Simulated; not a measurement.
Run report: NbN, single-point calculation

- system: NbN (P6₃/mmc, 4 atoms in the cell)
- method: DFT, PBE, plane waves, PAW, spin-orbit coupling

The structure derives from an entry of the Crystallography Open Database. Some settings of this run were made unusual or wrong on purpose. Figures and captions count atoms from 1; the log counts them from 0 in places.

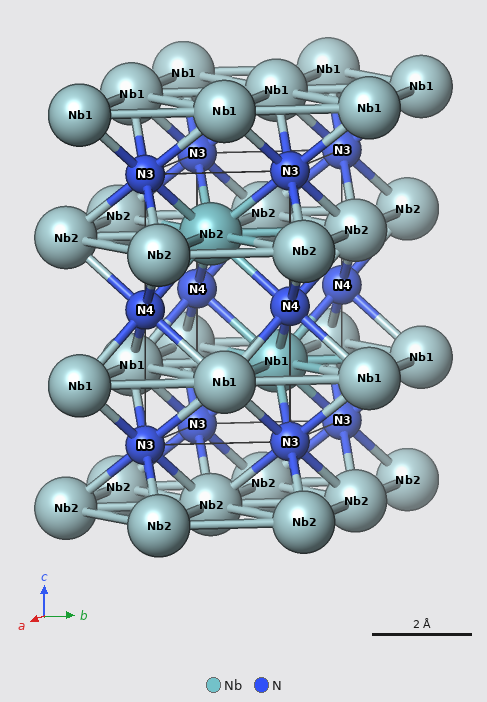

The structure as given in the input (ball-and-stick view of the cell of the calculation, seen slightly off an axis; neighbours outside the cell are drawn fainter; atoms are numbered from 1 in the order of the input). An atom can appear more than once, as a periodic image. Near neighbours in the periodic cell (some may lie outside the picture): Nb has 6 N at 2.21 Å and 6 Nb at 2.98 Å; N has 6 Nb at 2.21 Å.

The input:
```yaml
crystal:
  lattice:
    - [2.983057058069, 2.886748196878e-11, 0.0]
    - [-1.49152852906, 2.583403193212, 0.0]
    - [0.0, 0.0, 5.5699740294]
  atoms:
    - { symbol: Nb, position: [0.3333333333333, 0.6666666666667, 0.25], spin: 2.0, spin_axis: [0.0, 0.0, 1.0] }
    - { symbol: Nb, position: [0.6666666666667, 0.3333333333333, 0.75], spin: 2.0, spin_axis: [0.0, 0.0, 1.0] }
    - { symbol: "N", position: [0.0, 0.0, 0.0] }
    - { symbol: "N", position: [0.0, 0.0, 0.5] }
basis:
  ecutwfc: 420
  ecutrho_ratio: 4
kpoints:
  mp_grid: { grid: [14, 14, 6] }
hamiltonian:
  xc: pbe
scf:
  occupations: { method: fixed }
  max_iter: 80
output:
  forces: true
  stress: true
magnetization:
  noncollinear: true
  spin_orbit: true
```

Launch command:
```bash
dft run input.yaml --threads 4 --pin off --max-ram 7168MiB --backend cpu --events-out ev --progress --plain --runs-dir out
```

Log:
```
Warning: output.stress: scf.convergence.dr2_threshold = 1e-7 eV (the SCF's general default) is looser than the 4e-10 eV advised for a printed stress (1e-10 eV for each atom of the cell: 4). What an SCF threshold leaves in a stress goes as its square root, and in the free energy as the threshold itself, and one threshold admits the most on a small cell: of the crystals measured, under no hybrid functional and no lock of the moments, on runs that ended without the residual-converged pass, on stresses that held no estimate of that error, the worst erred by over 100 MPa in a component at 1e-7 eV an atom and by under 5 at 1e-10. Set scf.convergence.dr2_threshold to 4e-10 eV or tighter. The threshold is an SCF's pass mark: one that does not reach it within its budget of iterations ends unconverged, or closes short of it on a stop that the run arms, and scf.convergence.dr2_threshold's page says what that costs each kind of run
Engine: dft, aarch64-unknown-linux-gnu
Pseudopotentials: kind: paw_fr
Pseudopotential: Nb, paw_fr, valence charge 13, recommended cutoff 420 eV (normal), Nb.paw#standard-fr
Pseudopotential: N, paw_fr, valence charge 5, recommended cutoff 420 eV (normal), N.paw#standard-fr
Functional definition: PBE
  parameter kappa = 0.804
  parameter beta = 0.06672455060314922
  exchange = pbe_x(kappa = kappa, mu = beta*pi^2/3)
  correlation = pbe_c(beta = beta)
Crystal: 4 atoms, lattice volume = 42.925 Å³
Basis set: ecut = 420 eV, 835 PW (Γ), exchange–correlation on 40×40×80 points (8 copies of the dense FFT grid, shifted against one another)
Bands: 44, of which v1, the nominal top of the filled ones, is band 36 counted from 1 (35 counted from 0)
Symmetry: 12 space group operations + 12 with time reversal
Magnetic group: BNS 194.270 (UNI 1500), of the structure as read, at distance tolerance 3.5e-5 Å
k-points: 96 of 1176 (time reversal used)
Projection manifold: j_resolved (fully-relativistic pseudo-atomic orbitals)
Non-local potential: Nb, projectors of the file, l = 0: 3, l = 1: 4, l = 2: 4, l = 3: 2
Non-local potential: N, projectors of the file, l = 0: 2, l = 1: 4, l = 2: 2
PAW form: soft (Blöchl's): semilocal exchange-correlation on the pseudo side does not see the compensation charge
PAW one-centre angular grid: Nb, 590 points (default); XC on 64 Gauss nodes
PAW one-centre angular grid: N, 110 points (default); XC on 64 Gauss nodes
Initial density: superposition of atomic densities (chi_scale 0.1, normalization cell, long waves kept (reshape's long-wave potential 0.00 eV rms))
Starting moments: Σ|m| = 4 μB on 2 of 4 sites
Initial wavefunctions: pseudopotential atomic-orbital guess
Functional: x = pbe(κ = 0.804, μ = 0.2195149727645171), c = pbe(β = 0.06672455060314922)
SCF iter   1: F=—  HF=-9879.193588 eV  |F-HF|=—  |Δ(HF+E_count)|=         —  Δρ=1.74e-1  dr2=6.10e0  dr2_m=2.97e0  ethr=3.10e-3  |M|=7.68e-2 ∫|m|=4.47e-1 μB  |m|>n=0.0e0 m-floor=0.0e0 τ_xc=4.2e-15 mc-row=0.0e0  β_m=0.30  ⟨swp⟩=3.8  Hψ=17256  notcnv=0  defer=306
preconditioner: auto → none  [insulator: Δε(μ)=0.004 eV  Ē_g=9.753 eV  n_scr=10 (ndim 8)  ℏωp=25.3 eV  f_vac=0.000  ε∞_Penn≈7.8]
SCF iter   2: F=—  HF=-9878.371606 eV  |F-HF|=—  |Δ(HF+E_count)|=   8.22e-1  Δρ=1.22e-1  dr2=4.71e-1  dr2_m=1.47e0  ethr=3.10e-3  |M|=6.44e-2 ∫|m|=4.34e-1 μB  |m|>n=0.0e0 m-floor=0.0e0 τ_xc=6.9e-4 mc-row=0.0e0  β_m=0.30  ⟨swp⟩=3.2  Hψ=9292  notcnv=0  defer=314
SCF iter   3: F=—  HF=-9878.624805 eV  |F-HF|=—  |Δ(HF+E_count)|=   2.53e-1  Δρ=8.89e-2  dr2=1.65e-1  dr2_m=7.77e-1  ethr=1.31e-3  |M|=1.03e-2 ∫|m|=3.18e-1 μB  |m|>n=0.0e0 m-floor=0.0e0 τ_xc=7.7e-4 mc-row=0.0e0  β_m=0.30  ⟨swp⟩=2.0  Hψ=5484  notcnv=0  defer=358
SCF iter   4: F=—  HF=-9878.785530 eV  |F-HF|=—  |Δ(HF+E_count)|=   1.61e-1  Δρ=6.33e-2  dr2=9.25e-3  dr2_m=3.94e-1  ethr=4.58e-4  |M|=9.23e-3 ∫|m|=2.57e-1 μB  |m|>n=0.0e0 m-floor=0.0e0 τ_xc=6.3e-4 mc-row=0.0e0  β_m=0.30  ⟨swp⟩=2.5  Hψ=6107  notcnv=0  defer=361
SCF iter   5: F=—  HF=-9878.868717 eV  |F-HF|=—  |Δ(HF+E_count)|=   8.32e-2  Δρ=4.55e-2  dr2=3.59e-3  dr2_m=2.04e-1  ethr=2.57e-5  |M|=8.99e-3 ∫|m|=2.03e-1 μB  |m|>n=0.0e0 m-floor=0.0e0 τ_xc=4.6e-4 mc-row=0.0e0  β_m=0.30  ⟨swp⟩=3.2  Hψ=8346  notcnv=0  defer=382
SCF iter   6: F=—  HF=-9878.911205 eV  |F-HF|=—  |Δ(HF+E_count)|=   4.25e-2  Δρ=3.28e-2  dr2=4.72e-5  dr2_m=1.06e-1  ethr=9.97e-6  |M|=8.83e-3 ∫|m|=1.63e-1 μB  |m|>n=0.0e0 m-floor=0.0e0 τ_xc=3.1e-4 mc-row=0.0e0  β_m=0.30  ⟨swp⟩=3.0  Hψ=7342  notcnv=0  defer=384
Mixer restart at iter 6: flushing history
spin-set hold released at iteration 6 (site moments contracting): the magnetisation degrees of freedom join the quasi-Newton model from the next iteration; the mixer history was flushed
SCF iter   7: F=—  HF=-9878.933865 eV  |F-HF|=—  |Δ(HF+E_count)|=   2.27e-2  Δρ=2.37e-2  dr2=1.83e-5  dr2_m=5.53e-2  ethr=1.31e-7  |M|=8.73e-3 ∫|m|=1.31e-1 μB  |m|>n=0.0e0 m-floor=0.0e0 τ_xc=2.1e-4 mc-row=0.0e0  β_m=0.65  ⟨swp⟩=3.1  Hψ=9064  notcnv=0  defer=384
SCF iter   8: F=—  HF=-9878.960440 eV  |F-HF|=—  |Δ(HF+E_count)|=   2.66e-2  Δρ=2.14e-3  dr2=9.22e-5  dr2_m=4.50e-4  ethr=5.07e-8  |M|=1.79e-5 ∫|m|=2.53e-2 μB  |m|>n=0.0e0 m-floor=0.0e0 τ_xc=4.6e-6 mc-row=0.0e0  β_m=0.82  ⟨swp⟩=4.7  Hψ=13672  notcnv=0  defer=384
SCF iter   9: F=—  HF=-9878.961008 eV  |F-HF|=—  |Δ(HF+E_count)|=   5.68e-4  Δρ=1.45e-3  dr2=1.04e-3  dr2_m=4.50e-5  ethr=5.07e-8  |M|=4.43e-6 ∫|m|=7.88e-3 μB  |m|>n=0.0e0 m-floor=0.0e0 τ_xc=3.8e-7 mc-row=0.0e0  β_m=0.65  ⟨swp⟩=3.0  Hψ=9696  notcnv=0  defer=383
SCF iter  10: F=—  HF=-9878.960812 eV  |F-HF|=—  |Δ(HF+E_count)|=   1.96e-4  Δρ=4.91e-4  dr2=9.94e-5  dr2_m=2.37e-5  ethr=5.07e-8  |M|=2.01e-6 ∫|m|=5.53e-3 μB  |m|>n=0.0e0 m-floor=0.0e0 τ_xc=1.7e-7 mc-row=0.0e0  β_m=0.61  ⟨swp⟩=3.0  Hψ=9379  notcnv=0  defer=382
SCF iter  11: F=—  HF=-9878.960816 eV  |F-HF|=—  |Δ(HF+E_count)|=   4.39e-6  Δρ=1.11e-4  dr2=3.73e-6  dr2_m=1.21e-6  ethr=5.07e-8  |M|=2.88e-7 ∫|m|=1.29e-3 μB  |m|>n=0.0e0 m-floor=0.0e0 τ_xc=8.0e-9 mc-row=0.0e0  β_m=0.78  ⟨swp⟩=2.9  Hψ=8137  notcnv=0  defer=381
SCF iter  12: F=—  HF=-9878.960817 eV  |F-HF|=—  |Δ(HF+E_count)|=   2.96e-7  Δρ=1.51e-5  dr2=5.47e-8  dr2_m=2.25e-8  ethr=2.78e-10  |M|=7.19e-8 ∫|m|=1.70e-4 μB  |m|>n=0.0e0 m-floor=0.0e0 τ_xc=4.9e-10 mc-row=0.0e0  β_m=0.75  ⟨swp⟩=3.1  Hψ=15404  notcnv=0
SCF iter  13: F=—  HF=-9878.960817 eV  |F-HF|=—  |Δ(HF+E_count)|=   1.28e-8  Δρ=1.69e-6  dr2=1.08e-10  dr2_m=2.81e-10  ethr=1.52e-10  |M|=4.24e-8 ∫|m|=1.76e-5 μB  |m|>n=0.0e0 m-floor=0.0e0 τ_xc=2.6e-11 mc-row=0.0e0  β_m=0.87  ⟨swp⟩=4.0  Hψ=12256  notcnv=0
SCF iter  14: F=-9878.960817 eV  HF=-9878.960817 eV  |F-HF|=2.55e-11  |Δ(HF+E_count)|=  5.33e-10  Δρ=3.90e-7  dr2=1.77e-12  dr2_m=1.50e-11  ethr=1.00e-12  |M|=1.16e-8 ∫|m|=4.44e-6 μB  |m|>n=0.0e0 m-floor=0.0e0 τ_xc=1.2e-13 mc-row=0.0e0  ⟨swp⟩=2.0  Hψ=8071  notcnv=0
the search or the solves at the SCF's close seem to have found levels that the self-consistency loop had missed (the run counts 1). By its estimate they hold under 1e-12 electrons; where the run keeps them, the occupations were computed again with them
WARN: the starting moments were not kept: the SCF closed with an absolute magnetisation of 4.4e-6 μB, where they sum to 4 μB in size (2 sites). That is at most 0.1 of that sum. Measured as dr2_m measures the in/out step, that magnetisation stands 2.3e-12 eV from none, at or under the dr2_threshold of 1.0e-7 eV: it is no larger than a step whose dr2_m would equal this threshold. The system may hold no moment; this SCF shows only that its start led to no more than that. To try another start: raise the starting moments (crystal.atoms[].spin, magnetization.per_species, magnetization.initial_magnetization, or on a non-collinear deck that types none of these the spinor_matrix: blocks that start its atoms; where the total moment is fixed, keep their sum and leave initial_magnetization as it is; typed ones take the place of any that the run laid by itself, positive ones on a crystal's lanthanoids without a Hubbard term where scf.initial_density.shell_occupations: [] is typed) or, if the notice of its spin-set hold's release reads "site moments contracting" or "site moments show no strong build", lengthen the hold (scf.mixing.spin_hold: { on: { confirm: 4 } }). Each may lead to a state that holds a moment. A second SCF, from the converged charge density, with the starting moments and any scf.initial_density.shell_occupations laid on it anew, would have followed, and was not run: the deck does not ask for one (magnetization.retry_lost_moments is false, the default). To let it run, set magnetization.retry_lost_moments: true and run the deck again, where that key's refused combinations let it; where memory then withholds it, that run's warning says so.
SCF 1 converged in 14 iterations: F = -9878.960817 eV  dr2 = 1.77e-12
  greatest PAW one-centre occupation: 0.998 electrons in one spin orbital (limit 2), on the Nb atom at site 1 (counted from 0), in its partial waves of l = 0
```

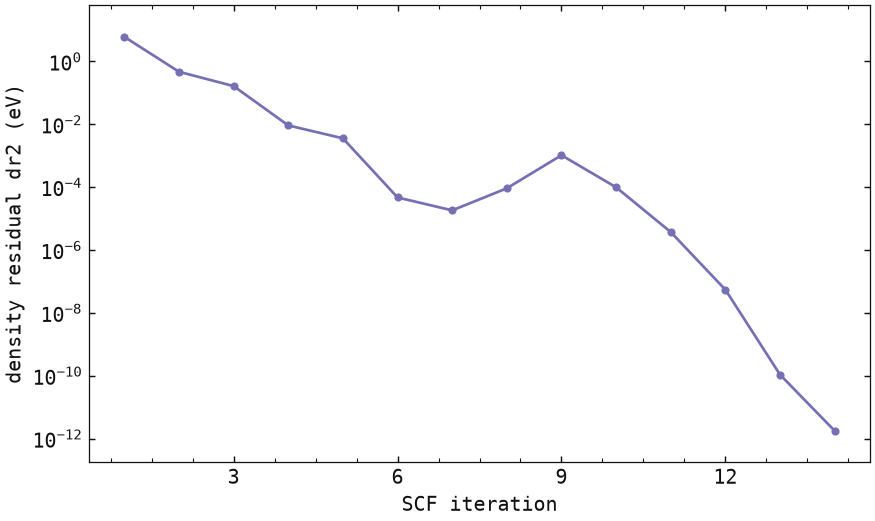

Convergence of the self-consistent field: density residual dr2 against the SCF iteration. The residual falls unevenly and jumps up by a factor of two or more 2 times on the way down.

```
SCF converged after 14 iterations
Magnetization: |M| = 0.0000 μB,  M = (-0.0000, -0.0000, -0.0000) μB
Absolute magnetization: 0.0000 μB (∫|m|, with the PAW one-centre terms)
  site 0: m = (-0.0000, -0.0000, -0.0000) μB, |m| = 0.0000 μB  (R = 0.91 Å)
  site 1: m = (+0.0000, +0.0000, -0.0000) μB, |m| = 0.0000 μB  (R = 0.91 Å)
  site 2: m = (-0.0000, -0.0000, +0.0000) μB, |m| = 0.0000 μB  (R = 0.91 Å)
  site 3: m = (+0.0000, +0.0000, +0.0000) μB, |m| = 0.0000 μB  (R = 0.91 Å)
Free energy (F): -9878.960817 eV
Harris-Foulkes:  -9878.960817 eV  (|F-HF|=2.55e-11)
Internal energy: -9878.960817 eV  (E = F + TS)
E sigma→0 (E₀):  -9878.960817 eV
Fermi energy:    20.489892 eV
--- Per-component energies (eV) ---
  E_band       = -31.439719
  E_kinetic    = 1055.227243
  E_local      = -1461.875741  (includes V_loc(G=0)·N_el)
  E_nonlocal   = 326.154057
  E_hartree    = 441.492405
  E_xc         = -474.106235
  E_vxc        = -582.725311  (∫ρ·V_xc dr)
  E_paw        = -6401.649438  (= ΣΔE_a)
  E_vpaw       = -251.204932  (= ΣTr[D̂ρ^β])
  E_aug_tail   = 0.000203  (compensation charges beyond the density's cutoff)
  E_ewald      = -3364.203310
  E_smearing   = -0.000000  (= −TS)
  E_closure    = 0.000000  (closes the sum)
  Σ components = -9878.960817   (vs F -9878.960817, Δ=0.00e0)
--- Forces (eV/Å), atoms counted from 1 ---
  atom   1  Nb    -0.00000000     0.00000000     0.00000000
  atom   2  Nb     0.00000000    -0.00000000     0.00000000
  atom   3  N      0.00000000     0.00000000     0.00000000
  atom   4  N      0.00000000     0.00000000     0.00000000
  max |Σ_I F_I| component: 1.85e-17 eV/Å
--- Stress (GPa, compression-positive) ---
       -0.641925      -0.000000       0.000000
       -0.000000      -0.641925       0.000000
        0.000000       0.000000       3.783373
  P = ⅓ Tr σ = 0.8332 GPa (8.332 kbar)
--- Band table (eV; the first three rows and the last of 96) ---
  k-point 0: bands = ["-36.1282", "-36.1282", "-36.0538", "-36.0538", "-13.6262", "-13.6262", "-13.2652", "-13.2652", "-11.6631", "-11.6631", "-11.2113", "-11.2113", "-11.0061", "-11.0061", "-10.9689", "-10.9689", "2.6183", "2.6183", "5.0556", "5.0556", "11.2267", "11.2267", "14.7976", "14.7976", "14.8213", "14.8213", "15.8951", "15.8951", "15.9202", "15.9202", "17.0932", "17.0932", "17.2135", "17.2135", "18.8078", "18.8078", "18.9502", "18.9502", "20.2312", "20.2312", "20.3114", "20.3114", "20.5617", "20.5617"]
  k-point 1: bands = ["-36.1232", "-36.1232", "-36.0589", "-36.0589", "-13.5993", "-13.5993", "-13.2864", "-13.2864", "-11.6389", "-11.6389", "-11.2483", "-11.2483", "-11.0036", "-11.0036", "-10.9713", "-10.9713", "2.7559", "2.7559", "4.8459", "4.8459", "11.5170", "11.5170", "14.8271", "14.8271", "14.8498", "14.8498", "15.7424", "15.7424", "15.7565", "15.7565", "15.8907", "15.8907", "18.2739", "18.2739", "19.1115", "19.1115", "19.2415", "19.2415", "20.3818", "20.3818", "20.4551", "20.4551", "20.5157", "20.5157"]
  k-point 2: bands = ["-36.1097", "-36.1097", "-36.0726", "-36.0726", "-13.5275", "-13.5275", "-13.3466", "-13.3466", "-11.5688", "-11.5688", "-11.3440", "-11.3440", "-10.9968", "-10.9968", "-10.9781", "-10.9781", "3.1426", "3.1426", "4.3277", "4.3277", "12.2856", "12.2856", "14.5906", "14.5906", "14.9295", "14.9295", "14.9494", "14.9494", "15.4277", "15.4277", "15.4300", "15.4300", "19.1928", "19.1928", "19.8161", "19.8161", "19.9204", "19.9204", "20.3269", "20.3269", "20.6950", "20.6950", "20.7277", "20.7277"]
  k-point 95: bands = ["-35.9352", "-35.9352", "-35.9352", "-35.9352", "-13.7619", "-13.7619", "-13.7020", "-13.7020", "-11.8240", "-11.8240", "-11.7996", "-11.7996", "-11.5302", "-11.5301", "-11.4701", "-11.4701", "4.3888", "4.3888", "4.4583", "4.4583", "12.1726", "12.1726", "12.1799", "12.1799", "13.8886", "13.8886", "13.9392", "13.9392", "14.9636", "14.9636", "15.0730", "15.0730", "19.1813", "19.1813", "19.2610", "19.2610", "21.6710", "21.6710", "21.6785", "21.6785", "23.2583", "23.2583", "23.3073", "23.3073"]
```

What the run reported:

| quantity | value |
| --- | --- |
| outcome | converged |
| space group (tolerance 0.01 Å) | P6₃/mmc (194) |
| electrons treated | 36 |
| free energy | −9878.9608 eV |
| Fermi energy | 20.490 eV |
| net moment of the cell | 0.00 μB |
| integrated absolute moment | 0.00 μB |
| pressure | 0.83 GPa |
| largest force (length of the vector) | under 0.001 eV/Å |
| hardware | 4 threads of Arm Neoverse V2, 24 GiB of memory available, shared host |
| wall time | 28 s (CPU time 1.8 min) |
| peak memory | 0.68 GiB |

Diagnosis:

This input holds a deliberate fault: fixed occupations whatever the gap (`scf.occupations`). Fixed occupations are valid only where a gap stays open. The run converged all the same; its numbers are those of the faulty input and shouldn't be used. Warnings of the run: filled and empty bands overlap; some starting moments were not kept; the SCF threshold is looser than advised for the printed stress.
